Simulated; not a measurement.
# Single-point calculation of Fe2As (part 1 of 2)

Fe2As (P4/nmm, 6 atoms in the cell), computed with DFT, PBE, plane waves, PAW, spin-polarised.

The structure derives from an entry of the Crystallography Open Database. Figures and captions count atoms from 1; the log counts them from 0 in places.

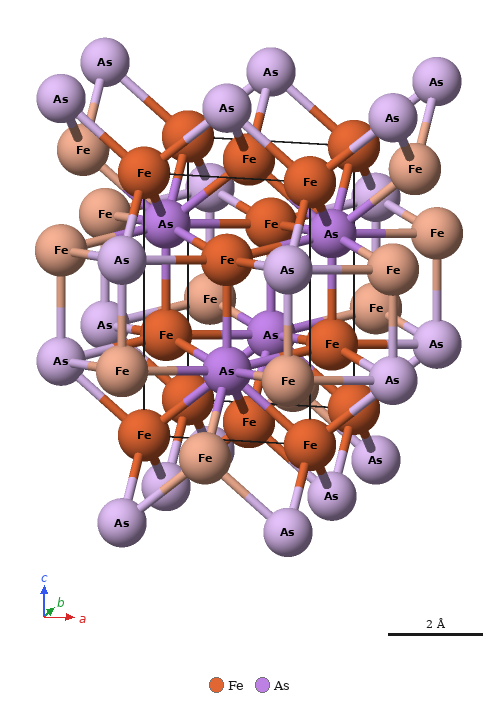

Fig. 1: The input geometry (ball-and-stick view of the cell of the calculation, seen slightly off an axis; neighbours outside the cell are drawn fainter). An atom can appear more than once, as a periodic image.

The input
```yaml
crystal:
  lattice:
    - [3.687012923221, 3.057924590219e-34, 0.0]
    - [3.057924590219e-34, 3.687012923221, 0.0]
    - [0.0, 0.0, 5.780140382638]
  atoms:
    - { symbol: Fe, position: [-1.375893312381e-35, -5.531229396505e-37, -1.149608795795e-19], spin: 2.5 }
    - { symbol: Fe, position: [0.5, 0.5, -1.149608795795e-19], spin: 2.5 }
    - { symbol: Fe, position: [6.983177113087e-36, 0.5, 0.3138524664774], spin: 2.5 }
    - { symbol: Fe, position: [0.5, -5.531229396505e-37, 0.6861475335226], spin: 2.5 }
    - { symbol: As, position: [1.030191475099e-35, 0.5, 0.7358607335664] }
    - { symbol: As, position: [0.5, -9.679651443883e-37, 0.2641392664336] }
basis:
  ecutwfc: 420
  ecutrho_ratio: 4
  xc_grid: 4
kpoints:
  mp_grid: { grid: [6, 6, 4] }
hamiltonian:
  xc: pbe
scf:
  occupations: { method: tetrahedron }
output:
  forces: true
  stress: true
  write_density: true
  write_potential: true
  elf: true
  volumetric_format: npy
magnetization:
  spin_polarized: true
```

Run on 4 threads of Arm Neoverse V2, 24 GiB of memory available, shared host.

Command:
```bash
dft run input.yaml --threads 4 --pin off --max-ram 8192MiB --backend cpu --events-out ev --progress --plain --runs-dir out
```

Log
```
Warning: output.forces, output.stress, relax.cell or npt_langevin: where a Kohn–Sham band that disperses or a degenerate level is filled in part under the method tetrahedron, the forces or the stress that this run publishes need not agree with its energy (scf.occupations.method in the input reference, under Limitations); prefer a smearing scheme for the forces or the stress
band count auto-derived: 64 (N_el = 94.0; filled up to band 47; 63 by the electrons, moments and atoms)
Engine: dft, aarch64-unknown-linux-gnu
Pseudopotentials: kind: paw
Pseudopotential: Fe, paw, valence charge 16, recommended cutoff 420 eV (normal), Fe.paw
Pseudopotential: As, paw, valence charge 15, recommended cutoff 420 eV (normal), As.paw
Functional definition: PBE
  parameter kappa = 0.804
  parameter beta = 0.06672455060314922
  exchange = pbe_x(kappa = kappa, mu = beta*pi^2/3)
  correlation = pbe_c(beta = beta)
Crystal: 6 atoms, lattice volume = 78.576 Å³
Basis set: ecut = 420 eV, 1555 PW (Γ), exchange–correlation on 100×100×160 points (64 copies of the dense FFT grid, shifted against one another)
Bands: 64, of which v1, the nominal top of the filled ones, is band 47 counted from 1 (46 counted from 0)
Symmetry: 16 space group operations
Space group: P4/nmm (ITA 129), of the structure as read, at distance tolerance 4.3e-5 Å
Magnetic group: BNS 129.411 (UNI 1071), of the structure as read, at distance tolerance 4.3e-5 Å
k-points: 30 of 144
Non-local potential: Fe, projectors of the file, l = 0: 3, l = 1: 2, l = 2: 3, l = 3: 1
Non-local potential: As, projectors of the file, l = 0: 2, l = 1: 2, l = 2: 3, l = 3: 1
PAW form: soft (Blöchl's): semilocal exchange-correlation on the pseudo side does not see the compensation charge
PAW one-centre angular grid: Fe, 590 points (default); XC on 64 Gauss nodes
PAW one-centre angular grid: As, 590 points (default); XC on 64 Gauss nodes
Initial density: superposition of atomic densities (chi_scale 0.1, normalization cell)
Starting moments: Σ|m| = 10 μB on 4 of 6 sites
Initial wavefunctions: pseudopotential atomic-orbital guess
Functional: x = pbe(κ = 0.804, μ = 0.2195149727645171), c = pbe(β = 0.06672455060314922)
SCF iter   1: F=—  HF=-27635.700783 eV  |F-HF|=—  |Δ(HF+E_count)|=         —  Δρ=1.18e-1 (↑2.80e-2 ↓1.18e-1)  dr2=2.41e1  dr2_m=2.86e0  M=7.498 μB ∫|m|=8.074 μB  β_m=0.30  ethr=3.10e-3  ⟨swp⟩=5.4  Hψ=12921  notcnv=0  defer=3
preconditioner: auto → Kerker (q_TF=auto, 2.811 Å⁻¹)  [metal: no gap  n_scr=36 (ndim 8)  ℏωp=27.1 eV  f_vac=0.000]
spin=Collinear: Kerker preconditioning applied to the charge; magnetization (m = ρ↑ − ρ↓) channel mixes plain (no charge-response kernel on spin).
SCF iter   2: F=—  HF=-27636.664377 eV  |F-HF|=—  |Δ(HF+E_count)|=   9.64e-1  Δρ=1.50e-1 (↑1.11e-1 ↓1.50e-1)  dr2=4.60e1  dr2_m=1.98e0  M=6.596 μB ∫|m|=7.081 μB  β_m=0.30  ethr=3.10e-3  ⟨swp⟩=3.0  Hψ=7036  notcnv=0  defer=430
SCF iter   3: F=—  HF=-27635.125376 eV  |F-HF|=—  |Δ(HF+E_count)|=    1.54e0  Δρ=8.49e-2 (↑2.49e-2 ↓8.49e-2)  dr2=1.27e1  dr2_m=1.54e0  M=7.218 μB ∫|m|=7.850 μB  β_m=0.30  ethr=3.10e-3  ⟨swp⟩=3.1  Hψ=5721  notcnv=0  defer=455
SCF iter   4: F=—  HF=-27634.629437 eV  |F-HF|=—  |Δ(HF+E_count)|=   4.96e-1  Δρ=3.74e-2 (↑2.60e-2 ↓3.74e-2)  dr2=2.06e0  dr2_m=6.12e-1  M=7.070 μB ∫|m|=7.722 μB  β_m=0.30  ethr=3.10e-3  ⟨swp⟩=2.0  Hψ=4716  notcnv=0  defer=446
SCF iter   5: F=—  HF=-27634.456950 eV  |F-HF|=—  |Δ(HF+E_count)|=   1.72e-1  Δρ=2.54e-2 (↑2.54e-2 ↓1.39e-2)  dr2=5.20e-1  dr2_m=1.96e-1  M=6.928 μB ∫|m|=7.574 μB  β_m=0.30  ethr=2.20e-3  ⟨swp⟩=2.2  Hψ=5085  notcnv=0  defer=436
SCF iter   6: F=—  HF=-27634.467788 eV  |F-HF|=—  |Δ(HF+E_count)|=   1.08e-2  Δρ=2.63e-2 (↑1.49e-2 ↓2.63e-2)  dr2=2.21e-1  dr2_m=2.96e-1  M=6.943 μB ∫|m|=7.616 μB  β_m=0.30  ethr=5.54e-4  ⟨swp⟩=2.0  Hψ=4634  notcnv=0  defer=438
SCF iter   7: F=—  HF=-27634.484400 eV  |F-HF|=—  |Δ(HF+E_count)|=   1.66e-2  Δρ=1.94e-2 (↑1.94e-2 ↓1.25e-2)  dr2=4.74e-2  dr2_m=1.82e-1  M=6.804 μB ∫|m|=7.478 μB  β_m=0.30  ethr=2.35e-4  ⟨swp⟩=2.1  Hψ=4061  notcnv=0  defer=442
SCF iter   8: F=—  HF=-27634.506188 eV  |F-HF|=—  |Δ(HF+E_count)|=   2.18e-2  Δρ=2.36e-2 (↑1.23e-2 ↓2.36e-2)  dr2=1.58e-1  dr2_m=2.28e-1  M=6.789 μB ∫|m|=7.478 μB  β_m=0.30  ethr=5.04e-5  ⟨swp⟩=2.2  Hψ=4311  notcnv=0  defer=444
SCF iter   9: F=—  HF=-27634.520743 eV  |F-HF|=—  |Δ(HF+E_count)|=   1.46e-2  Δρ=1.39e-2 (↑1.39e-2 ↓1.22e-2)  dr2=3.89e-3  dr2_m=1.22e-1  M=6.747 μB ∫|m|=7.419 μB  β_m=0.30  ethr=5.04e-5  ⟨swp⟩=2.1  Hψ=4270  notcnv=0  defer=449
SCF iter  10: F=—  HF=-27634.532904 eV  |F-HF|=—  |Δ(HF+E_count)|=   1.22e-2  Δρ=1.50e-2 (↑1.12e-2 ↓1.50e-2)  dr2=2.22e-2  dr2_m=1.23e-1  M=6.728 μB ∫|m|=7.400 μB  β_m=0.30  ethr=4.14e-6  ⟨swp⟩=2.5  Hψ=5212  notcnv=0  defer=462
SCF iter  11: F=—  HF=-27634.543258 eV  |F-HF|=—  |Δ(HF+E_count)|=   1.04e-2  Δρ=1.15e-2 (↑1.15e-2 ↓7.97e-3)  dr2=1.49e-2  dr2_m=6.76e-2  M=6.699 μB ∫|m|=7.357 μB  β_m=0.30  ethr=4.14e-6  ⟨swp⟩=2.5  Hψ=5956  notcnv=0  defer=462
SCF iter  12: F=—  HF=-27634.549602 eV  |F-HF|=—  |Δ(HF+E_count)|=   6.34e-3  Δρ=1.19e-2 (↑8.89e-3 ↓1.19e-2)  dr2=1.36e-2  dr2_m=7.78e-2  M=6.689 μB ∫|m|=7.346 μB  β_m=0.30  ethr=4.14e-6  ⟨swp⟩=2.2  Hψ=4392  notcnv=0  defer=471
SCF iter  13: F=—  HF=-27634.557090 eV  |F-HF|=—  |Δ(HF+E_count)|=   7.49e-3  Δρ=9.72e-3 (↑9.72e-3 ↓4.29e-3)  dr2=4.98e-2  dr2_m=3.28e-2  M=6.663 μB ∫|m|=7.304 μB  β_m=0.30  ethr=4.14e-6  ⟨swp⟩=2.6  Hψ=5228  notcnv=0  defer=471
SCF iter  14: F=—  HF=-27634.558876 eV  |F-HF|=—  |Δ(HF+E_count)|=   1.79e-3  Δρ=9.65e-3 (↑7.13e-3 ↓9.65e-3)  dr2=7.97e-3  dr2_m=5.06e-2  M=6.660 μB ∫|m|=7.303 μB  β_m=0.30  ethr=4.14e-6  ⟨swp⟩=2.1  Hψ=4756  notcnv=0  defer=471
SCF iter  15: F=—  HF=-27634.562567 eV  |F-HF|=—  |Δ(HF+E_count)|=   3.69e-3  Δρ=8.01e-3 (↑6.41e-3 ↓8.01e-3)  dr2=3.06e-3  dr2_m=3.74e-2  M=6.647 μB ∫|m|=7.283 μB  β_m=0.30  ethr=4.14e-6  ⟨swp⟩=2.0  Hψ=4282  notcnv=0  defer=471
Mixer restart at iter 15: flushing history
spin-set hold released at iteration 15 (site moments' squared step at or under half its running peak, from the soft ceiling on): the magnetisation degrees of freedom join the quasi-Newton model from the next iteration; the mixer history was flushed
SCF iter  16: F=—  HF=-27634.565603 eV  |F-HF|=—  |Δ(HF+E_count)|=   3.04e-3  Δρ=6.62e-3 (↑6.62e-3 ↓5.05e-3)  dr2=1.83e-3  dr2_m=2.45e-2  M=6.633 μB ∫|m|=7.260 μB  β_m=0.65  ethr=3.25e-6  ⟨swp⟩=2.3  Hψ=4491  notcnv=0  defer=469
SCF iter  17: F=—  HF=-27634.594397 eV  |F-HF|=—  |Δ(HF+E_count)|=   2.88e-2  Δρ=2.53e-2 (↑3.28e-3 ↓2.53e-2)  dr2=8.10e-1  dr2_m=8.79e-2  M=6.640 μB ∫|m|=7.278 μB  β_m=0.09  ethr=1.95e-6  ⟨swp⟩=3.4  Hψ=7640  notcnv=0  defer=473  recentre
SCF iter  18: F=—  HF=-27634.568098 eV  |F-HF|=—  |Δ(HF+E_count)|=   2.63e-2  Δρ=5.58e-3 (↑5.58e-3 ↓4.94e-3)  dr2=2.57e-4  dr2_m=1.99e-2  M=6.623 μB ∫|m|=7.243 μB  β_m=0.29  ethr=1.95e-6  ⟨swp⟩=3.4  Hψ=7758  notcnv=0  defer=475
SCF iter  19: F=—  HF=-27634.573999 eV  |F-HF|=—  |Δ(HF+E_count)|=   5.90e-3  Δρ=2.47e-3 (↑2.47e-3 ↓1.32e-3)  dr2=1.42e-3  dr2_m=2.50e-3  M=6.572 μB ∫|m|=7.161 μB  β_m=0.55  ethr=2.73e-7  ⟨swp⟩=3.3  Hψ=8306  notcnv=0  defer=476
SCF iter  20: F=—  HF=-27634.573954 eV  |F-HF|=—  |Δ(HF+E_count)|=   4.47e-5  Δρ=8.67e-4 (↑4.14e-4 ↓8.67e-4)  dr2=8.47e-4  dr2_m=1.34e-4  M=6.535 μB ∫|m|=7.104 μB  β_m=0.78  ethr=2.73e-7  ⟨swp⟩=3.0  Hψ=7670  notcnv=0  defer=476
SCF iter  21: F=—  HF=-27634.573862 eV  |F-HF|=—  |Δ(HF+E_count)|=   9.23e-5  Δρ=5.43e-4 (↑2.02e-4 ↓5.43e-4)  dr2=5.57e-4  dr2_m=2.66e-5  M=6.531 μB ∫|m|=7.099 μB  β_m=0.73  ethr=2.73e-7  ⟨swp⟩=2.0  Hψ=4830  notcnv=0  defer=476
SCF iter  22: F=—  HF=-27634.573806 eV  |F-HF|=—  |Δ(HF+E_count)|=   5.59e-5  Δρ=5.28e-4 (↑2.17e-4 ↓5.28e-4)  dr2=5.64e-4  dr2_m=1.89e-5  M=6.529 μB ∫|m|=7.097 μB  β_m=0.60  ethr=2.73e-7  ⟨swp⟩=2.2  Hψ=4306  notcnv=0  defer=476
SCF iter  23: F=—  HF=-27634.573775 eV  |F-HF|=—  |Δ(HF+E_count)|=   3.09e-5  Δρ=2.06e-4 (↑8.27e-5 ↓2.06e-4)  dr2=7.93e-5  dr2_m=3.43e-6  M=6.528 μB ∫|m|=7.094 μB  β_m=0.52  ethr=2.73e-7  ⟨swp⟩=2.0  Hψ=3859  notcnv=0  defer=476
SCF iter  24: F=—  HF=-27634.573757 eV  |F-HF|=—  |Δ(HF+E_count)|=   1.81e-5  Δρ=1.77e-5 (↑1.31e-5 ↓1.77e-5)  dr2=3.41e-7  dr2_m=6.86e-8  M=6.527 μB ∫|m|=7.093 μB  β_m=0.70  ethr=8.44e-8  ⟨swp⟩=2.0  Hψ=3838  notcnv=0  defer=476
SCF iter  25: F=—  HF=-27634.573754 eV  |F-HF|=—  |Δ(HF+E_count)|=   3.34e-6  Δρ=9.20e-6 (↑7.26e-6 ↓9.20e-6)  dr2=1.33e-7  dr2_m=1.29e-8  M=6.526 μB ∫|m|=7.093 μB  β_m=0.85  ethr=3.62e-10  ⟨swp⟩=2.1  Hψ=4967  notcnv=0  defer=476
SCF iter  26: F=-27634.573752 eV  HF=-27634.573752 eV  |F-HF|=1.58e-8  |Δ(HF+E_count)|=   1.60e-6  Δρ=3.23e-6 (↑2.45e-6 ↓3.23e-6)  dr2=2.02e-8  dr2_m=6.80e-10  M=6.526 μB ∫|m|=7.093 μB  ethr=1.06e-10  ⟨swp⟩=11.3  Hψ=24830  notcnv=0
SCF 1 converged in 26 iterations: F = -27634.573752 eV  dr2 = 2.02e-8
  greatest PAW one-centre occupation: 1.003 electrons in one spin orbital (limit 2), on the Fe atom at site 3 (counted from 0), in its partial waves of l = 1
```

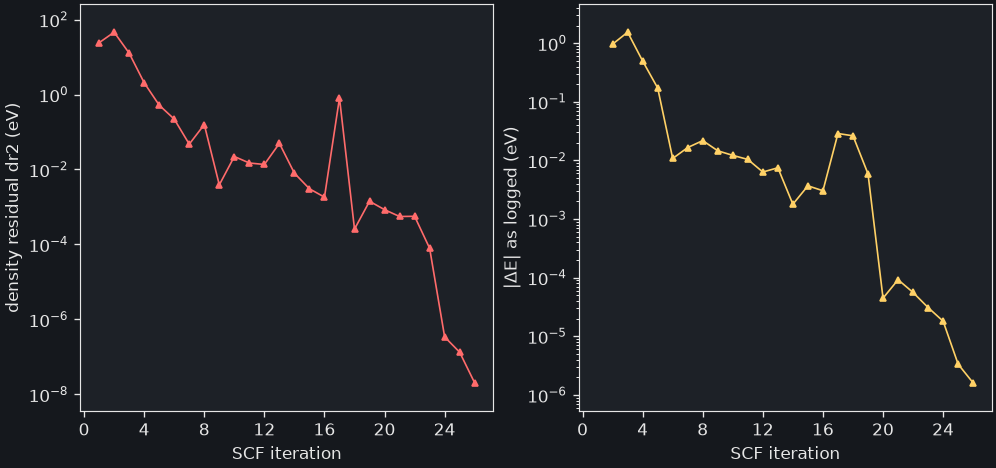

Fig. 2: Convergence of the self-consistent field: density residual dr2 and size of the energy change against the SCF iteration. The residual falls unevenly and jumps up by a factor of two or more 5 times on the way down.

```
this state was not tested for a lower state beside it, because cold or Methfessel-Paxton smearing, or corrected tetrahedra, fill the levels in a way that the test cannot read (fill_not_monotonic; see scf.lower_state_search)
SCF converged after 26 iterations
Magnetization: 6.5263 μB (50.2631 up, 43.7369 down)
Absolute magnetization: 7.0951 μB (∫|ρ↑−ρ↓|, with the PAW one-centre terms)
Spin contamination: 0.2226 ħ² per cell (⟨S²⟩ above its minimum at these occupations)
Per-site moments (μB) at R_I (Å): [(0.791432830628092, 0.987377012934246), (0.7914328306280919, 0.987377012934246), (2.5178419741234364, 1.0061976483933874), (2.517841974123436, 1.0061976483933874), (-0.03746775429339975, 0.987377012934246), (-0.03746775429339973, 0.987377012934246)]
Free energy (F): -27634.573752 eV
Harris-Foulkes:  -27634.573752 eV  (|F-HF|=1.58e-8)
Internal energy: -27634.567868 eV  (E = F + TS)
E sigma→0 (E₀):  -27634.573752 eV
Entropy (-TS):   -0.005884 eV (-0.981 meV/atom)
Fermi energy:    17.301215 eV
--- Per-component energies (eV) ---
  E_band       = -1219.937193
  E_kinetic    = 1618.982940
  E_local      = -12075.203407  (includes V_loc(G=0)·N_el)
  E_nonlocal   = -457.903376
  E_hartree    = 5603.424727
  E_xc         = -631.445149
  E_vxc        = -768.152532  (∫ρ·V_xc dr)
  E_paw        = -9143.555976  (= ΣΔE_a)
  E_vpaw       = -744.505448  (= ΣTr[D̂ρ^β])
  E_aug_tail   = 0.003037  (compensation charges beyond the density's cutoff)
  E_ewald      = -12548.870664
  E_smearing   = -0.005884  (= −TS)
  E_closure    = -0.000000  (closes the sum)
  Σ components = -27634.573752   (vs F -27634.573752, Δ=0.00e0)
```

Cost: the run behind this (6 atoms in its input) took 12 s on 4 threads of Arm Neoverse V2. The machine was shared, so the time is rough. The program was a development build.
